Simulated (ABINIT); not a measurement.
## CsI (Pm-3m): G0W0 in ABINIT against the k mesh

How does the gap of CsI (Pm-3m) converge in the k mesh?

Program: ABINIT 10.8.3. Level of theory: PBE and many-body steps on it, plane waves. Results are calculated unless marked as measured.

### Step 1. The starting structure

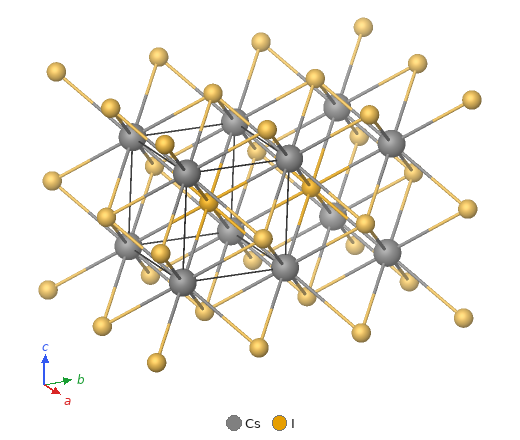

The cell as given, slightly off an axis (caesium grey, iodine orange). 1×2×1 cells are drawn. Some periodic images of atoms are drawn too.

The cell and positions come from the Crystallography Open Database and are kept as given unless a step says otherwise. Spin-orbit coupling is left out unless a step names it.

### Step 2. Empty states on the mesh, 4×4×4 mesh, 489 bands

This step: ABINIT 10.8.3; DFT, PBE, plane waves, norm-conserving pseudopotentials.

The sums over transitions need many empty states on a uniform mesh; this step solves for them.

Contents of run.abi:

```
acell 3*1.0 Angstrom
rprim 
  4.566700000000 0.000000000000 0.000000000000
  0.000000000000 4.566700000000 0.000000000000
  0.000000000000 0.000000000000 4.566700000000
ntypat 2
znucl 55 53
natom 2
typat 1 2
xred 
  0.000000000000 0.000000000000 0.000000000000
  0.500000000000 0.500000000000 0.500000000000
pp_dirpath "pseudos"
pseudos "Cs.upf, I.upf"
ecut 31
ngkpt 4 4 4
nshiftk 1
shiftk 0 0 0
kptopt 1
chksymbreak 0
iscf -2
irdden 1
istwfk *1
nband 489
nbdbuf 44
tolwfr 1e-09
nstep 60
prtvol 0
indata_prefix "in"
outdata_prefix "out"
tmpdata_prefix "tmp"
```

Started as:

```
$ OMP_NUM_THREADS=1 mpirun -n 4 abinit run.abi > log
```

Numbers of over 12 decimals in the logs are rounded to 6 here.

The log of the run:

```text
.Version 10.8.3 of ABINIT. v10.8.2 released Aug 2026.

 Symmetries : space group Pm -3 m (#221); Bravais cP (primitive cubic)
[... echo of the input left out ...]
== DATASET  1 ==================================================================
-   mpi_nproc: 4, omp_nthreads: 1 (-1 if OMP is not activated)

--- !DatasetInfo
iteration_state: {dtset: 1, }
dimensions: {natom: 2, nkpt: 10, mband: 489, nsppol: 1, nspinor: 1, nspden: 1, mpw: 5400, }
cutoff_energies: {ecut:  31.0, pawecutdg:  -1.0, }
[...]
6.07553    6.07587    6.07640    6.07993    6.08023    6.08152    6.08194    6.08316
   6.08618    6.09065    6.09223    6.09759    6.11748    6.12441    6.14536    6.15115
   6.15687
 prteigrs : prtvol=0 or 1, do not print more k-points.

== END DATASET(S) ==============================================================
================================================================================

 -outvars: echo values of variables after computation  --------
            nband         489
             nkpt          10
          spgroup         221
 [... the other variables as echoed above ...]

 Calculation completed.
```

Wall time 9.6 min (4 MPI ranks of Intel Xeon Platinum 8488C (Sapphire Rapids), shared host); peak memory 0.75 GiB; 39 min of CPU time.

This step gave:

```
gap                                                           : 3.883 eV
k of the valence top                                          : 0.5, 0.5, 0
k of the conduction bottom                                    : 0, 0, 0
least direct gap                                              : 3.969 eV
k points computed                                             : 10
lowest point of the top converged band, above the valence top : 148.7233 eV
```

On this mesh the gap is 3.883 eV.

The density comes from a self-consistent run that is not shown.

### Step 3. Empty states on the mesh, 2×2×2 mesh, 128 bands

run.abi: that of step 2 with these lines changed.

```diff
@@ -15,3 +15,3 @@
 ecut 31
-ngkpt 4 4 4
+ngkpt 2 2 2
 nshiftk 1
@@ -23,4 +23,4 @@
 istwfk *1
-nband 489
-nbdbuf 44
+nband 128
+nbdbuf 10
 tolwfr 1e-09
```

The log of the run:

```text
.Version 10.8.3 of ABINIT. v10.8.2 released Aug 2026.

 Symmetries : space group Pm -3 m (#221); Bravais cP (primitive cubic)
[... echo of the input left out ...]
== DATASET  1 ==================================================================
-   mpi_nproc: 4, omp_nthreads: 1 (-1 if OMP is not activated)

--- !DatasetInfo
iteration_state: {dtset: 1, }
dimensions: {natom: 2, nkpt: 4, mband: 128, nsppol: 1, nspinor: 1, nspden: 1, mpw: 5400, }
cutoff_energies: {ecut:  31.0, pawecutdg:  -1.0, }
[...]
2.21881    2.21881    2.21881    2.22958    2.22958    2.22958    2.23282    2.23282
   2.23282    2.28194    2.28194    2.28200    2.29267    2.29267    2.29408    2.30117
 prteigrs : prtvol=0 or 1, do not print more k-points.

== END DATASET(S) ==============================================================
================================================================================

 -outvars: echo values of variables after computation  --------
            nband         128
             nkpt           4
          spgroup         221
 [... the other variables as echoed above ...]

 Calculation completed.
```

Elapsed: 27 s, on 4 MPI ranks; peak memory 0.37 GiB.

Numbers from this step:

- gap: 3.883 eV
- k of the valence top: 0.5, 0.5, 0
- k of the conduction bottom: 0, 0, 0
- least direct gap: 3.969 eV
- k points computed: 4
- lowest point of the top converged band, above the valence top: 56.5047 eV

On this mesh the gap is 3.883 eV.

### Step 4. Empty states on the mesh, 6×6×6 mesh, 128 bands

run.abi: that of step 3 with these lines changed.

```diff
@@ -15,3 +15,3 @@
 ecut 31
-ngkpt 2 2 2
+ngkpt 6 6 6
 nshiftk 1
```

The log of the run:

```text
.Version 10.8.3 of ABINIT. v10.8.2 released Aug 2026.

 Symmetries : space group Pm -3 m (#221); Bravais cP (primitive cubic)
[... echo of the input left out ...]
== DATASET  1 ==================================================================
-   mpi_nproc: 4, omp_nthreads: 1 (-1 if OMP is not activated)

--- !DatasetInfo
iteration_state: {dtset: 1, }
dimensions: {natom: 2, nkpt: 20, mband: 128, nsppol: 1, nspinor: 1, nspden: 1, mpw: 5400, }
cutoff_energies: {ecut:  31.0, pawecutdg:  -1.0, }
[...]
2.21881    2.21881    2.21881    2.22958    2.22958    2.22958    2.23282    2.23282
   2.23282    2.28194    2.28194    2.28200    2.29267    2.29267    2.29408    2.30117
 prteigrs : prtvol=0 or 1, do not print more k-points.

== END DATASET(S) ==============================================================
================================================================================

 -outvars: echo values of variables after computation  --------
            nband         128
             nkpt          20
          spgroup         221
 [... the other variables as echoed above ...]

 Calculation completed.
```

Run time: 1.8 min. Hardware: 4 MPI ranks; peak memory 0.54 GiB; 7.2 min of CPU time.

This step gave:

* gap: 3.883 eV
* k of the valence top: 0.5, 0.5, 0
* k of the conduction bottom: 0, 0, 0
* least direct gap: 3.969 eV
* k points computed: 20
* lowest point of the top converged band, above the valence top: 56.5047 eV

On this mesh the gap is 3.883 eV.

### Step 5. Screening, 2×2×2 mesh, 118 bands, screening to 130.6 eV

The RPA dielectric matrix is built and inverted for each q.

This step: RPA screening on PBE, plane waves, norm-conserving pseudopotentials.

run.abi: that of step 4 with these lines changed.

```diff
@@ -15,3 +15,3 @@
 ecut 31
-ngkpt 6 6 6
+ngkpt 2 2 2
 nshiftk 1
@@ -20,10 +20,11 @@
 chksymbreak 0
-iscf -2
-irdden 1
 istwfk *1
-nband 128
-nbdbuf 10
-tolwfr 1e-09
-nstep 60
-prtvol 0
+occopt 1
+irdwfk 1
+optdriver 3
+nband 118
+ecuteps 4.8
+inclvkb 2
+awtr 1
+symchi 1
 indata_prefix "in"
```

The log of the run:

```text
.Version 10.8.3 of ABINIT. v10.8.2 released Aug 2026.

 Symmetries : space group Pm -3 m (#221); Bravais cP (primitive cubic)
[... echo of the input left out ...]
== DATASET  1 ==================================================================
-   mpi_nproc: 4, omp_nthreads: 1 (-1 if OMP is not activated)

--- !DatasetInfo
iteration_state: {dtset: 1, }
dimensions: {natom: 2, nkpt: 4, mband: 118, nsppol: 1, nspinor: 1, nspden: 1, mpw: 5400, }
cutoff_energies: {ecut:  31.0, pawecutdg:  -1.0, }
electrons: {nelect:   1.60000000E+01, charge:   0.00000000E+00, occopt:   1.00000000E+00, tsmear:   1.00000000E-02, }

 SCREENING: Calculation of the susceptibility and dielectric matrices

 Based on a program developped by R.W. Godby, V. Olevano, G. Onida, and L. Reining.
 Incorporated in ABINIT by V. Olevano, G.-M. Rignanese, and M. Torrent.
.Using double precision arithmetic ; gwpc =  8

[... cell and pseudopotentials left out ...]
--------------------------------------------------------------------------------

 ==== K-mesh for the wavefunctions ====
 Number of points in the irreducible wedge :     4
[... list of points left out ...]
 Together with 48 symmetry operations and time-reversal symmetry
 yields     8 points in the full Brillouin Zone.

 ==== Q-mesh for the screening function ====
 Number of points in the irreducible wedge :     4
[... list of points left out ...]
 Together with 48 symmetry operations and time-reversal symmetry
 yields     8 points in the full Brillouin Zone.

 setmesh: FFT mesh size selected  =    32x   32x   32
          total number of points  =        32768

 vcoul_init : cutoff-mode = AUXILIARY_FUNCTION
 q-points for optical limit:   1
     1)      0.000010    0.000020    0.000030

- screening: taking advantage of time-reversal symmetry
- Maximum band index for partially occupied states nbvw = 8
- Remaining bands to be divided among processors   nbcw = 110
- Number of bands treated by each node ~27

 Number of electrons calculated from density =   16.0000; Expected =   16.0000
 average of density, n =  0.024895
 r_s =    2.1245
 omega_plasma =   15.2200 [eV]

 calculating chi0 at frequencies [eV] :
  1    0.000000E+00    0.000000E+00
  2    0.000000E+00    1.521996E+01

--------------------------------------------------------------------------------
  q-point number  1        q = ( 0.000000, 0.000000, 0.000000) [r.l.u.]
--------------------------------------------------------------------------------
[... chi0 elements left out ...]
 For q-point:  0.000010 0.000020 0.000030
  dielectric constant =   3.9848
  dielectric constant without local fields =   4.7706

  Average fulfillment of the sum rule on Im[epsilon] for q-point    1 :     89.52  [%]
[... wings left out ...]
  q-point number  2        q = ( 0.500000, 0.000000, 0.000000) [r.l.u.]
--------------------------------------------------------------------------------
[... chi0 elements left out ...]
  Average fulfillment of the sum rule on Im[epsilon] for q-point    2 :     97.30  [%]

 [... 2 further q-points ...]
```

Run time: 7.2 s. Hardware: 4 MPI ranks; peak memory 0.78 GiB.

Numbers from this step:

```
ε∞ with local fields, on this mesh, along the program's q direction : 3.985
the same without local fields                                       : 4.771
plasma frequency                                                    : 15.22 eV
plane waves in the screening matrix                                 : 341
```

Local fields lower ε∞ by 16 %. On a Γ-centred mesh this coarse the value itself is usually too large, while a short band sum pulls it down.

### Step 6. 2×2×2

This step: G0W0 on PBE, plane waves, norm-conserving pseudopotentials.

run.abi: that of step 5 with these lines changed.

```diff
@@ -23,8 +23,17 @@
 irdwfk 1
-optdriver 3
+optdriver 4
 nband 118
+gwcalctyp 0
+ecutsigx 31
+symsigma 1
+nkptgw 2
+kptgw 
+  0.5000000000 0.5000000000 0.0000000000
+  0.0000000000 0.0000000000 0.0000000000
+bdgw 
+  6 10
+  6 11
 ecuteps 4.8
-inclvkb 2
-awtr 1
-symchi 1
+irdscr 1
+ppmodel 1
 indata_prefix "in"
```

The log of the run:

```text
.Version 10.8.3 of ABINIT. v10.8.2 released Aug 2026.

 Symmetries : space group Pm -3 m (#221); Bravais cP (primitive cubic)
[... echo of the input left out ...]
== DATASET  1 ==================================================================
-   mpi_nproc: 4, omp_nthreads: 1 (-1 if OMP is not activated)

--- !DatasetInfo
iteration_state: {dtset: 1, }
dimensions: {natom: 2, nkpt: 4, mband: 118, nsppol: 1, nspinor: 1, nspden: 1, mpw: 5400, }
cutoff_energies: {ecut:  31.0, pawecutdg:  -1.0, }
electrons: {nelect:   1.60000000E+01, charge:   0.00000000E+00, occopt:   1.00000000E+00, tsmear:   1.00000000E-02, }

 SIGMA: Calculation of the GW corrections

 Based on a program developped by R.W. Godby, V. Olevano, G. Onida, and L. Reining.
 Incorporated in ABINIT by V. Olevano, G.-M. Rignanese, and M. Torrent.
.Using double precision arithmetic ; gwpc =  8

[... cell and pseudopotentials left out ...]
--------------------------------------------------------------------------------

 ==== K-mesh for the wavefunctions ====
 Number of points in the irreducible wedge :     4
[... list of points left out ...]
 Together with 48 symmetry operations and time-reversal symmetry
 yields     8 points in the full Brillouin Zone.

 ==== Q-mesh for screening function ====
 Number of points in the irreducible wedge :     4
[... list of points left out ...]
 Together with 48 symmetry operations and time-reversal symmetry
 yields     8 points in the full Brillouin Zone.

 vcoul_init : cutoff-mode = AUXILIARY_FUNCTION
 q-points for optical limit:   1
     1)      0.000010    0.000020    0.000030
 setmesh: FFT mesh size selected  =    45x   45x   45
          total number of points  =        91125

 Number of electrons calculated from density =   16.0000; Expected =   16.0000
 average of density, n =  0.024895
 r_s =    2.1245
 omega_plasma =   15.2200 [eV]

 === KS Band Gaps ===
  >>>> For spin  1
   Minimum direct gap =   3.9685 [eV], located at k-point      :   0.0000  0.0000  0.0000
   Fundamental gap    =   3.8826 [eV], Top of valence bands at :   0.5000  0.5000  0.0000
                                       Bottom of conduction at :   0.0000  0.0000  0.0000
 SIGMA fundamental parameters:
 PLASMON POLE MODEL  1
 number of plane-waves for SigmaX                 5257
 number of plane-waves for SigmaC and W            341
 number of plane-waves for wavefunctions          5257
 number of bands                                   118
 number of independent spin polarizations            1
 number of spinorial components                      1
 number of k-points in IBZ                           4
 number of q-points in IBZ                           4
 number of symmetry operations                      48
 number of k-points in BZ                            8
 number of q-points in BZ                            8
 number of frequencies for dSigma/dE                 9
 frequency step for dSigma/dE [eV]                0.25
 number of omega for Sigma on real axis              0
 max omega for Sigma on real axis  [eV]           0.00
 zcut for avoiding poles [eV]                     0.10

 EPSILON^-1 parameters (SCR file):
 dimension of the eps^-1 matrix on file            341
 dimension of the eps^-1 matrix used               341
 number of plane-waves for wavefunctions          5257
 number of bands                                   118
 number of q-points in IBZ                           4
 number of frequencies                               2
 number of real frequencies                          1
 number of imag frequencies                          1

 matrix elements of self-energy operator (all in [eV])

 Perturbative Calculation

--- !SelfEnergy_ee
iteration_state: {dtset: 1, }
kpoint     : [   0.500,    0.500,    0.000, ]
spin       : 1
KS_gap     :    4.255
QP_gap     :    5.770
Delta_QP_KS:    1.515
data: !SigmaeeData |
     Band     E0 <VxcDFT>   SigX SigC(E0)      Z dSigC/dE  Sig(E)    E-E0       E
        6   0.521 -10.701 -13.733   1.685   0.797  -0.254 -11.774  -1.073  -0.552
        7   0.521 -10.701 -13.733   1.685   0.797  -0.254 -11.774  -1.073  -0.552
        8   1.377 -11.203 -14.147   1.707   0.799  -0.251 -12.192  -0.989   0.387
        9   5.632  -6.829  -3.015  -3.184   0.835  -0.198  -6.303   0.526   6.157
       10   6.310  -7.442  -3.404  -3.211   0.833  -0.200  -6.753   0.689   6.999

--- !SelfEnergy_ee
iteration_state: {dtset: 1, }
kpoint     : [   0.000,    0.000,    0.000, ]
spin       : 1
KS_gap     :    3.968
QP_gap     :    5.506
Delta_QP_KS:    1.538
data: !SigmaeeData |
     Band     E0 <VxcDFT>   SigX SigC(E0)      Z dSigC/dE  Sig(E)    E-E0       E
        6   1.291 -11.186 -14.119   1.689   0.800  -0.251 -12.180  -0.994   0.297
        7   1.291 -11.186 -14.119   1.689   0.800  -0.251 -12.180  -0.994   0.297
        8   1.291 -11.186 -14.119   1.689   0.800  -0.251 -12.180  -0.994   0.297
        9   5.259  -6.808  -2.875  -3.283   0.838  -0.194  -6.264   0.544   5.803
       10   5.570  -6.872  -3.054  -3.151   0.834  -0.199  -6.316   0.557   6.127
       11   5.570  -6.872  -3.054  -3.151   0.834  -0.199  -6.316   0.557   6.127

== END DATASET(S) ==============================================================
================================================================================

 -outvars: echo values of variables after computation  --------
           etotal      0.0000000000E+00
            nband         118
             nkpt           4
          spgroup         221
 [... the other variables as echoed above ...]

 Calculation completed.
```

Run time: 10 s. Hardware: 4 MPI ranks; peak memory 0.84 GiB; 40 s of CPU time.

This step gave:

| Property | Result |
| --- | --- |
| G0W0 gap on the points computed | 5.416 eV |
| starting gap on the mesh | 3.883 eV |
| k of the valence top | 0.5, 0.5, 0 |
| k of the conduction bottom | 0, 0, 0 |
| Z at the valence top | 0.799 |
| Z at the conduction bottom | 0.838 |
| least direct G0W0 gap on the computed points | 5.506 eV |

### Step 7. Screening, 4×4×4 mesh, 118 bands, screening to 130.6 eV

This step: RPA screening on PBE, plane waves, norm-conserving pseudopotentials.

run.abi: that of step 6 with these lines changed.

```diff
@@ -15,3 +15,3 @@
 ecut 31
-ngkpt 2 2 2
+ngkpt 4 4 4
 nshiftk 1
@@ -23,17 +23,8 @@
 irdwfk 1
-optdriver 4
+optdriver 3
 nband 118
-gwcalctyp 0
-ecutsigx 31
-symsigma 1
-nkptgw 2
-kptgw 
-  0.5000000000 0.5000000000 0.0000000000
-  0.0000000000 0.0000000000 0.0000000000
-bdgw 
-  6 10
-  6 11
 ecuteps 4.8
-irdscr 1
-ppmodel 1
+inclvkb 2
+awtr 1
+symchi 1
 indata_prefix "in"
```

The log of the run:

```text
.Version 10.8.3 of ABINIT. v10.8.2 released Aug 2026.

 Symmetries : space group Pm -3 m (#221); Bravais cP (primitive cubic)
[... echo of the input left out ...]
== DATASET  1 ==================================================================
-   mpi_nproc: 4, omp_nthreads: 1 (-1 if OMP is not activated)

--- !DatasetInfo
iteration_state: {dtset: 1, }
dimensions: {natom: 2, nkpt: 10, mband: 118, nsppol: 1, nspinor: 1, nspden: 1, mpw: 5400, }
cutoff_energies: {ecut:  31.0, pawecutdg:  -1.0, }
electrons: {nelect:   1.60000000E+01, charge:   0.00000000E+00, occopt:   1.00000000E+00, tsmear:   1.00000000E-02, }

 SCREENING: Calculation of the susceptibility and dielectric matrices

 Based on a program developped by R.W. Godby, V. Olevano, G. Onida, and L. Reining.
 Incorporated in ABINIT by V. Olevano, G.-M. Rignanese, and M. Torrent.
.Using double precision arithmetic ; gwpc =  8

[... cell and pseudopotentials left out ...]
--------------------------------------------------------------------------------

 ==== K-mesh for the wavefunctions ====
 Number of points in the irreducible wedge :    10
[... list of points left out ...]
 Together with 48 symmetry operations and time-reversal symmetry
 yields    64 points in the full Brillouin Zone.

 ==== Q-mesh for the screening function ====
 Number of points in the irreducible wedge :    10
[... list of points left out ...]
 Together with 48 symmetry operations and time-reversal symmetry
 yields    64 points in the full Brillouin Zone.

 setmesh: FFT mesh size selected  =    32x   32x   32
          total number of points  =        32768

 vcoul_init : cutoff-mode = AUXILIARY_FUNCTION
 q-points for optical limit:   1
     1)      0.000010    0.000020    0.000030

- screening: taking advantage of time-reversal symmetry
- Maximum band index for partially occupied states nbvw = 8
- Remaining bands to be divided among processors   nbcw = 110
- Number of bands treated by each node ~27

 Number of electrons calculated from density =   16.0000; Expected =   16.0000
 average of density, n =  0.024895
 r_s =    2.1245
 omega_plasma =   15.2200 [eV]

 calculating chi0 at frequencies [eV] :
  1    0.000000E+00    0.000000E+00
  2    0.000000E+00    1.521996E+01

--------------------------------------------------------------------------------
  q-point number  1        q = ( 0.000000, 0.000000, 0.000000) [r.l.u.]
--------------------------------------------------------------------------------
[... chi0 elements left out ...]
 For q-point:  0.000010 0.000020 0.000030
  dielectric constant =   3.1231
  dielectric constant without local fields =   3.8022

  Average fulfillment of the sum rule on Im[epsilon] for q-point    1 :     89.69  [%]
[... wings left out ...]
  q-point number  2        q = ( 0.250000, 0.000000, 0.000000) [r.l.u.]
--------------------------------------------------------------------------------
[... chi0 elements left out ...]
  Average fulfillment of the sum rule on Im[epsilon] for q-point    2 :    102.53  [%]

 [... 8 further q-points ...]
```

Elapsed: 38 s, on 4 MPI ranks; peak memory 1.3 GiB.

Numbers from this step:

```
ε∞ with local fields, on this mesh, along the program's q direction : 3.123
the same without local fields                                       : 3.802
plasma frequency                                                    : 15.22 eV
plane waves in the screening matrix                                 : 341
```

(Continued in part 2 of 2.)

[Paths, hosts, dates, memory and timing lines, banners, echoed tables and standing remarks are left out of the program output.]

[Logs are printed without paths, hosts, clocks, repeated set-up lines and the standing remarks that a program may print on its own settings, such as how far it seeks lower states.]

[Runs of the session that timed out or met a known fault of the program may be left out.]

[Hosts, paths, dates, database ids (printed as entryN), source tags and the programs' standing remarks are cut or masked in the printed files.]

[G0W0 gaps are taken among the corrected bands and points alone; a level outside them can change the order at an edge.]

[Where the unnamed code stands beside ABINIT at settings called matched, ABINIT's density can come from a denser mesh and the files from another edition; pairs whose starting gaps differed by over 0.03 eV were left out, so agreement reads better than it is.]
